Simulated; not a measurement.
# Preparing B (R-3m) as a host crystal, part 2 of 3

Aim: the runs on the perfect crystal B (R-3m) that a defect calculation needs first.

Plane-wave PAW DFPT, PBEsol; dielectric tensors, Born charges and zone-centre modes of the host; PAW set soft_1 (the session's first sound run).

So far. Step 2 (Dielectric tensors of the host): The principal values of the electronic dielectric tensor are 7.74, 10.40 and 10.40. The principal values of the static dielectric tensor are 7.78, 10.57 and 10.57.

### 5. Defect free supercell relaxed from its symmetric sites

This cell, the one that will hold the defects, is built from the relaxed host. Its coarser k-points can move the atoms a little, so it is relaxed from the symmetric sites, as the reference for the test of stability.

This step: plane-wave PAW DFT, PBEsol; relaxation of the defect-free supercell from its symmetric sites; PAW set soft_1.

Contents of pristine.symmetric/input.yaml:

```yaml
crystal:
  lattice:
    - [4.8762878501, 2.8153261029, 8.3328661714]
    - [-4.8762878501, 2.8153261029, 8.3328661714]
    - [0.0, -5.6306522058, 8.3328661714]
  atoms:
    - { symbol: B, position: [0.0053085715, 0.3269115086, 0.0053085715] }
    - { symbol: B, position: [0.0053085715, 0.0053085715, 0.3269115086] }
    - { symbol: B, position: [0.3269115086, 0.0053085715, 0.0053085715] }
    - { symbol: B, position: [0.1730884914, 0.4946914285, 0.4946914285] }
    - { symbol: B, position: [0.4946914285, 0.1730884914, 0.4946914285] }
    - { symbol: B, position: [0.4946914285, 0.4946914285, 0.1730884914] }
    - { symbol: B, position: [0.1107941732, 0.3149040597, 0.1107941732] }
    - { symbol: B, position: [0.1107941732, 0.1107941732, 0.3149040597] }
    - { symbol: B, position: [0.3149040597, 0.1107941732, 0.1107941732] }
    - { symbol: B, position: [0.1850959403, 0.3892058268, 0.3892058268] }
    - { symbol: B, position: [0.3892058268, 0.1850959403, 0.3892058268] }
    - { symbol: B, position: [0.3892058268, 0.3892058268, 0.1850959403] }
    - { symbol: B, position: [0.0053085715, 0.3269115086, 0.5053085715] }
    - { symbol: B, position: [0.0053085715, 0.0053085715, 0.8269115086] }
    - { symbol: B, position: [0.3269115086, 0.0053085715, 0.5053085715] }
    - { symbol: B, position: [0.1730884914, 0.4946914285, 0.9946914285] }
    - { symbol: B, position: [0.4946914285, 0.1730884914, 0.9946914285] }
    - { symbol: B, position: [0.4946914285, 0.4946914285, 0.6730884914] }
    - { symbol: B, position: [0.1107941732, 0.3149040597, 0.6107941732] }
    - { symbol: B, position: [0.1107941732, 0.1107941732, 0.8149040597] }
    - { symbol: B, position: [0.3149040597, 0.1107941732, 0.6107941732] }
    - { symbol: B, position: [0.1850959403, 0.3892058268, 0.8892058268] }
    - { symbol: B, position: [0.3892058268, 0.1850959403, 0.8892058268] }
    - { symbol: B, position: [0.3892058268, 0.3892058268, 0.6850959403] }
    - { symbol: B, position: [0.0053085715, 0.8269115086, 0.0053085715] }
    - { symbol: B, position: [0.0053085715, 0.5053085715, 0.3269115086] }
    - { symbol: B, position: [0.3269115086, 0.5053085715, 0.0053085715] }
    - { symbol: B, position: [0.1730884914, 0.9946914285, 0.4946914285] }
    - { symbol: B, position: [0.4946914285, 0.6730884914, 0.4946914285] }
    - { symbol: B, position: [0.4946914285, 0.9946914285, 0.1730884914] }
[... 60 atom lines left out ...]
    - { symbol: B, position: [0.6107941732, 0.8149040597, 0.6107941732] }
    - { symbol: B, position: [0.6107941732, 0.6107941732, 0.8149040597] }
    - { symbol: B, position: [0.8149040597, 0.6107941732, 0.6107941732] }
    - { symbol: B, position: [0.6850959403, 0.8892058268, 0.8892058268] }
    - { symbol: B, position: [0.8892058268, 0.6850959403, 0.8892058268] }
    - { symbol: B, position: [0.8892058268, 0.8892058268, 0.6850959403] }
basis:
  ecutwfc: 420
  xc_grid: 2
hamiltonian:
  xc: pbesol
  pseudopotentials: { kind: paw, paw: { folder: soft_1 }, xc_functional: pbe }
kpoints:
  mp_grid: { grid: [1, 1, 1], shift: [0.25, 0.25, 0.25] }
scf:
  occupations: { method: fermi_dirac, width: 0.01 }
  max_iter: 80
output:
  forces: true
relax:
  f_tol: 0.01
  max_steps: 60
  escape_saddle: false
checkpoint:
  write: "../pristine.symmetric.run"
  compress: false
  write_wavefunctions: false
  write_every: 100000
```

Run with:

```console
$ dft run input.yaml --threads 4 --pin off --max-ram 7536MiB --backend cpu --events-out ev --progress --plain --runs-dir out
```

Numbers of over 12 decimals in the logs are rounded to 6 here.

Log:

```text
[...]
Crystal: 96 atoms, lattice volume = 686.379 Å³
Basis set: ecut = 420 eV, 13449 PW (Γ), exchange–correlation on 144×144×144 points (8 copies of the dense FFT grid, shifted against one another)
Bands: 240, of which v1, the nominal top of the filled ones, is band 144 counted from 1 (143 counted from 0)
Symmetry: 96 space group operations
[...]
k-points: 1
[...]
SCF iter   1: F=—  HF=-14689.562934 eV  |F-HF|=—  |Δ(HF+E_count)|=         —  Δρ=9.48e-2  dr2=9.40e1  ethr=3.10e-3  ⟨swp⟩=5.0  Hψ=1076  notcnv=0  defer=25
[...]
SCF iter   7: F=-14655.379403 eV  HF=-14655.379403 eV  |F-HF|=1.44e-7  |Δ(HF+E_count)|=   3.25e-5  Δρ=8.16e-6  dr2=4.87e-7  ethr=8.68e-10  ⟨swp⟩=4.0  Hψ=675  notcnv=0
SCF 1 converged in 7 iterations: F = -14655.379403 eV  dr2 = 4.87e-7
[...]
relax step   1: F+E_penalty+E_count = -14655.37940344 eV  Δ(F+E_penalty+E_count) = +0.000e0 eV  max|allowed force component| = 2.037e-1 eV/Å  Δτ_max = 0.0000 Å  (7 SCF iters, dr2 threshold 2.50e-6 eV, accepted)
[... the SCF cycles and remarks between the steps are left out from here to the last step ...]
relax step   2: F+E_penalty+E_count = -14655.41641296 eV  Δ(F+E_penalty+E_count) = -3.701e-2 eV  max|allowed force component| = 1.175e-1 eV/Å  Δτ_max = 0.0025 Å  (4 SCF iters, dr2 threshold 2.59e-6 eV, accepted)
relax step   3: F+E_penalty+E_count = -14655.43456541 eV  Δ(F+E_penalty+E_count) = -1.815e-2 eV  max|allowed force component| = 1.312e-2 eV/Å  Δτ_max = 0.0043 Å  (5 SCF iters, dr2 threshold 8.63e-7 eV, accepted)
SCF iter   1: F=—  HF=-14655.434535 eV  |F-HF|=—  |Δ(HF+E_count)|=         —  Δρ=1.10e-4  dr2=9.51e-5  ethr=5.99e-7  ⟨swp⟩=2.0  Hψ=418  notcnv=0  defer=89
[...]
SCF iter   4: F=-14655.434659 eV  HF=-14655.434659 eV  |F-HF|=1.19e-9  |Δ(HF+E_count)|=   4.66e-8  Δρ=7.01e-7  dr2=3.02e-9  ethr=3.47e-11  ⟨swp⟩=4.0  Hψ=545  notcnv=0
SCF 4 converged in 4 iterations: F = -14655.434659 eV  dr2 = 3.02e-9
relax step   4: F+E_penalty+E_count = -14655.43465914 eV  Δ(F+E_penalty+E_count) = -9.373e-5 eV  max|allowed force component| = 5.872e-3 eV/Å  Δτ_max = 0.0005 Å  (4 SCF iters, accepted)
SCF converged after 4 iterations
Free energy (F): -14655.434659 eV
[...]
Internal energy: -14655.434659 eV  (E = F + TS)
E sigma→0 (E₀):  -14655.434659 eV
Fermi energy:    9.897799 eV
[...]
--- Forces (eV/Å), atoms counted from 1 ---
  atom   1  B     -0.00302391     0.00174586     0.00587153
  atom   2  B      0.00000000    -0.00349171     0.00587153
  atom   3  B      0.00302391     0.00174586     0.00587153
  atom   4  B     -0.00302391    -0.00174586    -0.00587153
  atom   5  B      0.00302391    -0.00174586    -0.00587153
  atom   6  B     -0.00000000     0.00349171    -0.00587153
  atom   7  B      0.00126053    -0.00072777    -0.00044297
  atom   8  B     -0.00000000     0.00145553    -0.00044297
  atom   9  B     -0.00126053    -0.00072777    -0.00044297
  atom  10  B      0.00126053     0.00072777     0.00044297
  atom  11  B     -0.00126053     0.00072777     0.00044297
  atom  12  B      0.00000000    -0.00145553     0.00044297
  atom  13  B     -0.00302391     0.00174586     0.00587153
  atom  14  B      0.00000000    -0.00349171     0.00587153
  atom  15  B      0.00302391     0.00174586     0.00587153
  atom  16  B     -0.00302391    -0.00174586    -0.00587153
  atom  17  B      0.00302391    -0.00174586    -0.00587153
  atom  18  B     -0.00000000     0.00349171    -0.00587153
  atom  19  B      0.00126053    -0.00072777    -0.00044297
  atom  20  B     -0.00000000     0.00145553    -0.00044297
  atom  21  B     -0.00126053    -0.00072777    -0.00044297
  atom  22  B      0.00126053     0.00072777     0.00044297
  atom  23  B     -0.00126053     0.00072777     0.00044297
  atom  24  B      0.00000000    -0.00145553     0.00044297
  atom  25  B     -0.00302391     0.00174586     0.00587153
  atom  26  B      0.00000000    -0.00349171     0.00587153
  atom  27  B      0.00302391     0.00174586     0.00587153
  atom  28  B     -0.00302391    -0.00174586    -0.00587153
  atom  29  B      0.00302391    -0.00174586    -0.00587153
  atom  30  B     -0.00000000     0.00349171    -0.00587153
  atom  31  B      0.00126053    -0.00072777    -0.00044297
  atom  32  B     -0.00000000     0.00145553    -0.00044297
  atom  33  B     -0.00126053    -0.00072777    -0.00044297
  atom  34  B      0.00126053     0.00072777     0.00044297
  atom  35  B     -0.00126053     0.00072777     0.00044297
  atom  36  B      0.00000000    -0.00145553     0.00044297
  atom  37  B     -0.00302391     0.00174586     0.00587153
  atom  38  B      0.00000000    -0.00349171     0.00587153
  atom  39  B      0.00302391     0.00174586     0.00587153
  atom  40  B     -0.00302391    -0.00174586    -0.00587153
[...]
atom  85  B     -0.00302391     0.00174586     0.00587153
  atom  86  B      0.00000000    -0.00349171     0.00587153
  atom  87  B      0.00302391     0.00174586     0.00587153
  atom  88  B     -0.00302391    -0.00174586    -0.00587153
  atom  89  B      0.00302391    -0.00174586    -0.00587153
  atom  90  B     -0.00000000     0.00349171    -0.00587153
  atom  91  B      0.00126053    -0.00072777    -0.00044297
  atom  92  B     -0.00000000     0.00145553    -0.00044297
  atom  93  B     -0.00126053    -0.00072777    -0.00044297
  atom  94  B      0.00126053     0.00072777     0.00044297
  atom  95  B     -0.00126053     0.00072777     0.00044297
  atom  96  B      0.00000000    -0.00145553     0.00044297
  max |Σ_I F_I| component: 4.58e-17 eV/Å
--- Relaxed structure (4 steps of the walk, 4 accepted, 0 SCFs on fresh bases) ---
  F+E_penalty+E_count = -14655.43465914 eV   max|allowed force component| = 5.872e-3 eV/Å
  atoms:
    - { symbol: B, position: [0.005772, 0.326373, 0.005772] }
    - { symbol: B, position: [0.005772, 0.005772, 0.326373] }
    - { symbol: B, position: [0.326373, 0.005772, 0.005772] }
    - { symbol: B, position: [0.173627, 0.494228, 0.494228] }
    - { symbol: B, position: [0.494228, 0.173627, 0.494228] }
    - { symbol: B, position: [0.494228, 0.494228, 0.173627] }
    - { symbol: B, position: [0.110504, 0.315452, 0.110504] }
    - { symbol: B, position: [0.110504, 0.110504, 0.315452] }
    - { symbol: B, position: [0.315452, 0.110504, 0.110504] }
    - { symbol: B, position: [0.184548, 0.389496, 0.389496] }
    - { symbol: B, position: [0.389496, 0.184548, 0.389496] }
    - { symbol: B, position: [0.389496, 0.389496, 0.184548] }
    - { symbol: B, position: [0.005772, 0.326373, 0.505772] }
    - { symbol: B, position: [0.005772, 0.005772, 0.826373] }
    - { symbol: B, position: [0.326373, 0.005772, 0.505772] }
    - { symbol: B, position: [0.173627, 0.494228, 0.994228] }
    - { symbol: B, position: [0.494228, 0.173627, 0.994228] }
    - { symbol: B, position: [0.494228, 0.494228, 0.673627] }
    - { symbol: B, position: [0.110504, 0.315452, 0.610504] }
    - { symbol: B, position: [0.110504, 0.110504, 0.815452] }
    - { symbol: B, position: [0.315452, 0.110504, 0.610504] }
    - { symbol: B, position: [0.184548, 0.389496, 0.889496] }
    - { symbol: B, position: [0.389496, 0.184548, 0.889496] }
    - { symbol: B, position: [0.389496, 0.389496, 0.684548] }
    - { symbol: B, position: [0.005772, 0.826373, 0.005772] }
    - { symbol: B, position: [0.005772, 0.505772, 0.326373] }
    - { symbol: B, position: [0.326373, 0.505772, 0.005772] }
    - { symbol: B, position: [0.173627, 0.994228, 0.494228] }
    - { symbol: B, position: [0.494228, 0.673627, 0.494228] }
    - { symbol: B, position: [0.494228, 0.994228, 0.173627] }
    - { symbol: B, position: [0.110504, 0.815452, 0.110504] }
    - { symbol: B, position: [0.110504, 0.610504, 0.315452] }
    - { symbol: B, position: [0.315452, 0.610504, 0.110504] }
    - { symbol: B, position: [0.184548, 0.889496, 0.389496] }
    - { symbol: B, position: [0.389496, 0.684548, 0.389496] }
    - { symbol: B, position: [0.389496, 0.889496, 0.184548] }
    - { symbol: B, position: [0.005772, 0.826373, 0.505772] }
    - { symbol: B, position: [0.005772, 0.505772, 0.826373] }
    - { symbol: B, position: [0.326373, 0.505772, 0.505772] }
    - { symbol: B, position: [0.173627, 0.994228, 0.994228] }
[...]
- { symbol: B, position: [0.505772, 0.826373, 0.505772] }
    - { symbol: B, position: [0.505772, 0.505772, 0.826373] }
    - { symbol: B, position: [0.826373, 0.505772, 0.505772] }
    - { symbol: B, position: [0.673627, 0.994228, 0.994228] }
    - { symbol: B, position: [0.994228, 0.673627, 0.994228] }
    - { symbol: B, position: [0.994228, 0.994228, 0.673627] }
    - { symbol: B, position: [0.610504, 0.815452, 0.610504] }
    - { symbol: B, position: [0.610504, 0.610504, 0.815452] }
    - { symbol: B, position: [0.815452, 0.610504, 0.610504] }
    - { symbol: B, position: [0.684548, 0.889496, 0.889496] }
    - { symbol: B, position: [0.889496, 0.684548, 0.889496] }
    - { symbol: B, position: [0.889496, 0.889496, 0.684548] }
```

Elapsed: 19 s, on 4 threads of Arm Neoverse V1, shared host; peak memory 1.4 GiB.

The steps of the relaxation:

```csv
step,energy less that of the first step (eV),largest force component (eV/Å)
1,0.0000,0.2037
2,-0.0370,0.1175
3,-0.0552,0.0131
4,-0.0553,0.0059
```

Forces are held to the 96 operations that the run works with; a distortion that breaks them can't arise in this run.

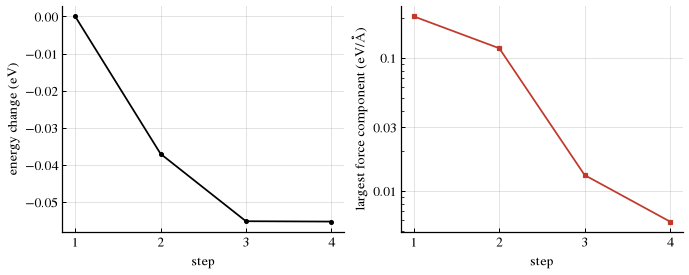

Energy and largest force along the relaxation.

The relaxation ends 0.6 meV an atom lower, with a largest force component of 0.0059 eV/Å.

(Continued in part 3 of 3.)

[Logs are printed without paths, hosts, clocks, repeated set-up lines and the standing remarks that a program may print on its own settings, such as how far it seeks lower states.]

[Hosts, paths, dates, database ids (printed as entryN), source tags and the programs' standing remarks are cut or masked in the printed files.]

[Runs of the host that timed out are not shown.]

[For some hosts the program warned that the k-mesh of the response run may be too coarse for force constants and the static dielectric constant; such warnings are not always shown.]

[The program warned that the k-mesh of a response run behind this text may be too coarse: force constants, and the static dielectric constant and all else formed from them, are not shown converged.]
